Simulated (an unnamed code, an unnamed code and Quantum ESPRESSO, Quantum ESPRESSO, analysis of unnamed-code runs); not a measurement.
# V_N (site 2) in Be3N2 (P6_3/mmc): one cell, two programs (unnamed code and Quantum ESPRESSO)

Aim: the levels of V_N (site 2) in Be3N2 (P6_3/mmc) from two independent programs, on the same model: a cell of 120 host atoms with 1 N taken out. One script applies the same correction to both.

Program: the unnamed code and Quantum ESPRESSO. Level of theory: two programs on one cell. Results are calculated unless marked as measured.

### 1. The starting structure

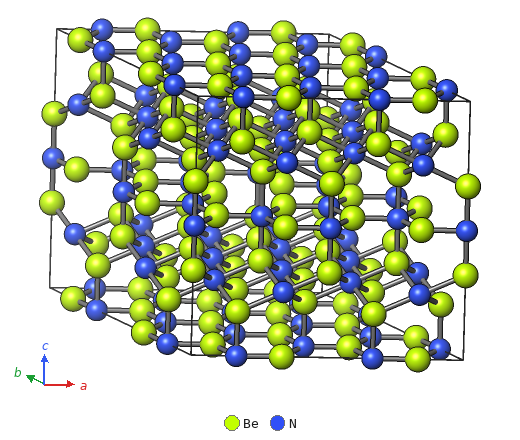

The cell as given, from a free direction (beryllium green, nitrogen blue). Some periodic images of atoms are drawn too.

The cell holds 119 atoms: 72 Be and 47 N. Cell: a = 9.834 Å, b = 9.834 Å, c = 9.713 Å, α = 90.0°, β = 90.0°, γ = 120.0°. It derives from Be3N2 (space group P6_3/mmc). Nearest the centre at fractional (0.500, 0.667, 0.750): Be106 at 1.64 Å, Be48 at 1.64 Å, Be107 at 1.64 Å, Be97 at 1.67 Å, Be94 at 1.67 Å, N118 at 2.84 Å, N60 at 2.84 Å, N119 at 2.84 Å.

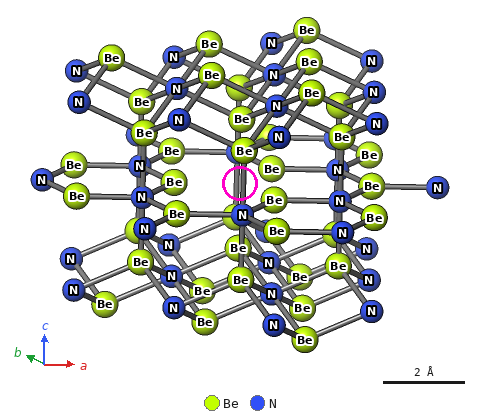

The atoms within 5 Å of the centre. A ring marks the centre wherever it is empty.

Screening for the image-charge correction: ε∞ = (4.54, 4.54, 5.47) along x, y and z, ε0 = (11.73, 11.73, 35.52) along x, y and z, from a response run on this crystal (DFPT, PBEsol, ph.x of Quantum ESPRESSO) at that run's own cell.

The cell's shortest repeat is 9.7 Å.

### 2. The unnamed code: the charge states

Each charge needs its own total energy at its own relaxed structure. The first state starts from small random displacements of the atoms near the defect, and the others from the structure of a charge already relaxed. A uniform background keeps charged cells neutral.

Method: plane-wave PAW DFT, PBEsol. One state in full; the table below says how the others differ.

input.yaml reads:

```yaml
crystal:
  lattice:
    - [8.5162339377, 4.9168499564, 0.0]
    - [-8.5162339377, 4.9168499564, 0.0]
    - [0.0, 0.0, 9.7126053568]
  atoms:
    - { symbol: Be, position: [0.0, 0.3333333334, 0.0782303006] }
    - { symbol: Be, position: [0.1666666666, 0.1666666667, 0.0782303006] }
    - { symbol: Be, position: [0.3333333334, 0.0, 0.0782303006] }
    - { symbol: Be, position: [0.0, 0.1666666666, 0.5782303006] }
    - { symbol: Be, position: [0.1666666666, 0.0, 0.5782303006] }
    - { symbol: Be, position: [0.3388779972, 0.3368290942, 0.5797563717] }
    - { symbol: Be, position: [0.0, 0.1666666666, 0.9217696994] }
    - { symbol: Be, position: [0.1666666666, 0.0, 0.9217696994] }
    - { symbol: Be, position: [0.3388668142, 0.3365959301, 0.9234154752] }
    - { symbol: Be, position: [0.0, 0.3333333334, 0.4217696994] }
    - { symbol: Be, position: [0.1666666666, 0.1666666667, 0.4217696994] }
    - { symbol: Be, position: [0.3333333334, 0.0, 0.4217696994] }
    - { symbol: Be, position: [0.0, 0.0, 0.25] }
    - { symbol: Be, position: [0.1666666666, 0.3333333334, 0.25] }
    - { symbol: Be, position: [0.3333333334, 0.1666666666, 0.25] }
    - { symbol: Be, position: [0.0, 0.0, 0.75] }
    - { symbol: Be, position: [0.1652141062, 0.3323429673, 0.7549807366] }
    - { symbol: Be, position: [0.3333333334, 0.1666666666, 0.75] }
    - { symbol: "N", position: [0.0, 0.0, 0.0] }
    - { symbol: "N", position: [0.1666666666, 0.3333333334, 0.0] }
    - { symbol: "N", position: [0.3333333334, 0.1666666666, 0.0] }
    - { symbol: "N", position: [0.0, 0.0, 0.5] }
    - { symbol: "N", position: [0.1666666666, 0.3333333334, 0.5] }
    - { symbol: "N", position: [0.3333333334, 0.1666666666, 0.5] }
    - { symbol: "N", position: [0.0, 0.3333333334, 0.25] }
    - { symbol: "N", position: [0.1666666666, 0.1666666667, 0.25] }
    - { symbol: "N", position: [0.3333333334, 0.0, 0.25] }
    - { symbol: "N", position: [0.0, 0.1666666666, 0.75] }
    - { symbol: "N", position: [0.1666666666, 0.0, 0.75] }
    - { symbol: "N", position: [0.3280261773, 0.3293631139, 0.7517521071] }
    - { symbol: Be, position: [0.0, 0.8333333333, 0.0782303006] }
    - { symbol: Be, position: [0.1666666666, 0.6666666667, 0.0782303006] }
    - { symbol: Be, position: [0.3367591691, 0.5058170869, 0.0777704957] }
    - { symbol: Be, position: [0.0, 0.6666666666, 0.5782303006] }
    - { symbol: Be, position: [0.1641464601, 0.5018094983, 0.581688538] }
    - { symbol: Be, position: [0.3385905469, 0.8341606217, 0.5768423541] }
    - { symbol: Be, position: [0.0, 0.6666666666, 0.9217696994] }
    - { symbol: Be, position: [0.1718109257, 0.5001969943, 0.9223804562] }
    - { symbol: Be, position: [0.3292378261, 0.8290140058, 0.9246535054] }
    - { symbol: Be, position: [0.0, 0.8333333333, 0.4217696994] }
    - { symbol: Be, position: [0.1666666666, 0.6666666667, 0.4217696994] }
    - { symbol: Be, position: [0.3352608966, 0.4967598569, 0.4194184397] }
    - { symbol: Be, position: [0.0, 0.5, 0.25] }
    - { symbol: Be, position: [0.1666666666, 0.8333333333, 0.25] }
    - { symbol: Be, position: [0.3333333334, 0.6666666666, 0.25] }
    - { symbol: Be, position: [0.0, 0.5, 0.75] }
    - { symbol: Be, position: [0.1666666666, 0.8333333333, 0.75] }
    - { symbol: Be, position: [0.333291099, 0.661561855, 0.7500872415] }
    - { symbol: "N", position: [0.0, 0.5, 0.0] }
    - { symbol: "N", position: [0.1666666666, 0.8333333333, 0.0] }
    - { symbol: "N", position: [0.3329587935, 0.6689909397, 0.0044640132] }
    - { symbol: "N", position: [0.0, 0.5, 0.5] }
    - { symbol: "N", position: [0.1666666666, 0.8333333333, 0.5] }
    - { symbol: "N", position: [0.3373649545, 0.6651109008, 0.5009637487] }
    - { symbol: "N", position: [0.0, 0.8333333333, 0.25] }
    - { symbol: "N", position: [0.1666666666, 0.6666666667, 0.25] }
    - { symbol: "N", position: [0.3333333334, 0.5, 0.25] }
    - { symbol: "N", position: [0.0, 0.6666666666, 0.75] }
    - { symbol: "N", position: [0.1661984868, 0.5024278489, 0.745633176] }
    - { symbol: "N", position: [0.335591809, 0.8312616748, 0.7465247952] }
    - { symbol: Be, position: [0.5, 0.3333333334, 0.0782303006] }
    - { symbol: Be, position: [0.6666666666, 0.1666666667, 0.0782303006] }
    - { symbol: Be, position: [0.8333333333, 0.0, 0.0782303006] }
    - { symbol: Be, position: [0.5, 0.1666666666, 0.5782303006] }
    - { symbol: Be, position: [0.6690689095, 0.0043854057, 0.5748140705] }
    - { symbol: Be, position: [0.8333333333, 0.3333333333, 0.5782303006] }
    - { symbol: Be, position: [0.5, 0.1666666666, 0.9217696994] }
    - { symbol: Be, position: [0.6704267678, 0.0053220752, 0.9236369842] }
    - { symbol: Be, position: [0.8333333333, 0.3333333333, 0.9217696994] }
    - { symbol: Be, position: [0.5, 0.3333333334, 0.4217696994] }
    - { symbol: Be, position: [0.6666666666, 0.1666666667, 0.4217696994] }
    - { symbol: Be, position: [0.8333333333, 0.0, 0.4217696994] }
    - { symbol: Be, position: [0.5, 0.0, 0.25] }
    - { symbol: Be, position: [0.6666666666, 0.3333333334, 0.25] }
    - { symbol: Be, position: [0.8333333333, 0.1666666666, 0.25] }
    - { symbol: Be, position: [0.5023839863, -0.0009327548, 0.7541837853] }
    - { symbol: Be, position: [0.6666666666, 0.3333333334, 0.75] }
    - { symbol: Be, position: [0.8333333333, 0.1666666666, 0.75] }
    - { symbol: "N", position: [0.5, 0.0, 0.0] }
    - { symbol: "N", position: [0.6666666666, 0.3333333334, 0.0] }
    - { symbol: "N", position: [0.8333333333, 0.1666666666, 0.0] }
    - { symbol: "N", position: [0.5, 0.0, 0.5] }
    - { symbol: "N", position: [0.6666666666, 0.3333333334, 0.5] }
    - { symbol: "N", position: [0.8333333333, 0.1666666666, 0.5] }
    - { symbol: "N", position: [0.5, 0.3333333334, 0.25] }
    - { symbol: "N", position: [0.6666666666, 0.1666666667, 0.25] }
    - { symbol: "N", position: [0.8333333333, 0.0, 0.25] }
    - { symbol: "N", position: [0.5, 0.1666666666, 0.75] }
    - { symbol: "N", position: [0.6643711226, -0.0021788626, 0.7546217155] }
    - { symbol: "N", position: [0.8333333333, 0.3333333333, 0.75] }
    - { symbol: Be, position: [0.5037648128, 0.8315698941, 0.076823677] }
    - { symbol: Be, position: [0.6651199358, 0.6697616825, 0.075177067] }
    - { symbol: Be, position: [0.8333333333, 0.5, 0.0782303006] }
    - { symbol: Be, position: [0.5014296472, 0.6722149364, 0.5772395338] }
    - { symbol: Be, position: [0.6655261499, 0.5016431807, 0.5827556822] }
    - { symbol: Be, position: [0.8368603933, 0.8363815625, 0.582134824] }
    - { symbol: Be, position: [0.5056761341, 0.6696739436, 0.923074254] }
    - { symbol: Be, position: [0.6704710919, 0.5057310949, 0.9223575708] }
    - { symbol: Be, position: [0.8330888094, 0.8320773965, 0.9267834751] }
    - { symbol: Be, position: [0.4985188294, 0.8297873607, 0.4176773861] }
    - { symbol: Be, position: [0.6702975633, 0.6674501243, 0.4178615018] }
    - { symbol: Be, position: [0.8333333333, 0.5, 0.4217696994] }
    - { symbol: Be, position: [0.5, 0.5, 0.25] }
    - { symbol: Be, position: [0.6666666666, 0.8333333333, 0.25] }
    - { symbol: Be, position: [0.8333333333, 0.6666666666, 0.25] }
    - { symbol: Be, position: [0.5003520571, 0.5018601773, 0.7451524679] }
    - { symbol: Be, position: [0.6711201577, 0.8328588687, 0.7519425109] }
    - { symbol: Be, position: [0.8333440012, 0.6617369658, 0.7487607879] }
    - { symbol: "N", position: [0.5026328187, 0.501090749, 0.0045956434] }
    - { symbol: "N", position: [0.6711164046, 0.8387424904, -0.0009405033] }
    - { symbol: "N", position: [0.8333333333, 0.6666666666, 0.0] }
    - { symbol: "N", position: [0.5011925305, 0.4959131714, 0.5017106652] }
    - { symbol: "N", position: [0.6716127317, 0.8369155349, 0.4974638164] }
    - { symbol: "N", position: [0.8333333333, 0.6666666666, 0.5] }
    - { symbol: "N", position: [0.5, 0.8333333333, 0.25] }
    - { symbol: "N", position: [0.6666666666, 0.6666666667, 0.25] }
    - { symbol: "N", position: [0.8333333333, 0.5, 0.25] }
    - { symbol: "N", position: [0.6708345956, 0.5011558837, 0.7535018294] }
    - { symbol: "N", position: [0.8380605488, 0.8386670477, 0.7494726862] }
total_charge: 1
basis:
  ecutwfc: 420
  xc_grid: 2
hamiltonian:
  xc: pbesol
  pseudopotentials: { kind: paw, paw: { folder: soft_1 }, xc_functional: pbe }
kpoints:
  mp_grid: { grid: [1, 1, 1], shift: [0.25, 0.25, 0.25] }
scf:
  occupations: { method: fixed }
  max_iter: 100
output:
  forces: true
  eigenvalues: unsolved
  write_density: true
  write_potential: true
  volumetric_format: npy
relax:
  f_tol: 0.02
  max_steps: 70
```

On the command line:

```
$ dft run input.yaml --threads 4 --pin off --max-ram 16015MiB --backend cpu --events-out ev --progress --plain --runs-dir out
```

Numbers of over 12 decimals in the logs are rounded to 6 here.

Log:

```text
[... repeated set-up lines and file paths are left out, and long positions are rounded to six places ...]
settings of this run that can trade accuracy for cost: output.eigenvalues: unsolved. Do not mix this run's numbers with those of runs without the same settings; the input reference describes each key
The last accepted step is kept in <dir> (removed where the run ends without a failure and the disk answers)
Engine: dft, x86_64-unknown-linux-gnu
Pseudopotentials: kind: paw
Pseudopotential: Be, paw, valence charge 2, recommended cutoff 420 eV (normal), soft_1/Be.paw
Pseudopotential: N, paw, valence charge 5, recommended cutoff 420 eV (normal), soft_1/N.paw
Functional definition: PBEsol
  exchange = pbesol_x
  correlation = pbesol_c
Crystal: 119 atoms, lattice volume = 813.393 Å³
Basis set: ecut = 420 eV, 15933 PW (Γ), exchange–correlation on 144×144×144 points (8 copies of the dense FFT grid, shifted against one another)
[...]
atoms:
    - { symbol: Be, position: [0.002680, 0.334442, 0.078344] }
    - { symbol: Be, position: [0.168519, 0.169218, 0.078355] }
[...]
- { symbol: N, position: [0.335060, 0.336935, 0.749671] }
[...]
- { symbol: Be, position: [0.336843, 0.666886, 0.730877] }
[...]
- { symbol: N, position: [0.170706, 0.501454, 0.749691] }
    - { symbol: N, position: [0.336154, 0.832253, 0.750309] }
[...]
- { symbol: N, position: [0.664949, -0.003276, 0.750251] }
    [... 4 atoms left out ...]
    - { symbol: Be, position: [0.507155, 0.674032, 0.566431] }
    [... 2 atoms left out ...]
    - { symbol: Be, position: [0.493963, 0.659948, 0.934120] }
    [... 8 atoms left out ...]
    - { symbol: Be, position: [0.500481, 0.502667, 0.728234] }
    - { symbol: Be, position: [0.664164, 0.830551, 0.771682] }
    [... 10 atoms left out ...]
    - { symbol: N, position: [0.665907, 0.502486, 0.750287] }
    [... 1 atom left out ...]
settings of this run that can trade accuracy for cost: output.eigenvalues: unsolved. Do not mix this run's numbers with those of runs without the same settings; the input reference describes each key
[key lines of the parts left out:]
SCF converged after 4 iterations
Free energy (F): -24433.353238 eV
Fermi energy:    7.907675 eV
```

The job ended after 50 s (4 threads of Intel Xeon Platinum 8488C (Sapphire Rapids), shared host; peak memory 1.5 GiB; 3 min of CPU time).

The runs, on 4 threads of Intel Xeon Platinum 8488C (Sapphire Rapids), shared host:

| charge | moment held (μB) | k-points | occupations | outcome | force calls | largest force component (eV/Å) | time |
| --- | --- | --- | --- | --- | --- | --- | --- |
| +1 | no spin | one point at (¼, ¼, ¼) | fixed | converged | 7 | 0.019 | 50 s |
| +3 | no spin | one point at (¼, ¼, ¼) | fixed | not converged | - | - | 39 s |
| +3 | no spin | one point at (¼, ¼, ¼) | 0.01 eV wide | converged | 8 | 0.012 | 65 s |
| +2 | 1 | one point at (¼, ¼, ¼) | fixed | converged | 6 | 0.014 | 1.7 min |
| 0 | 1 | one point at (¼, ¼, ¼) | fixed | converged | 7 | 0.0084 | 90 s |

[end of part 1 of 2]

[Logs are printed without paths, hosts, clocks, repeated set-up lines and the standing remarks that a program may print on its own settings, such as how far it seeks lower states.]

[Hosts, paths, dates, database ids (printed as entryN), source tags and the programs' standing remarks are cut or masked in the printed files.]

[Where a table of states has a column of steps, it counts the stored structures, which are thinned; the runs took as many ionic steps or more.]

[For some hosts the program warned that the k-mesh of the response run may be too coarse for force constants and the static dielectric constant; such warnings are not shown here.]

[This study's Quantum ESPRESSO runs used version 7.5.]
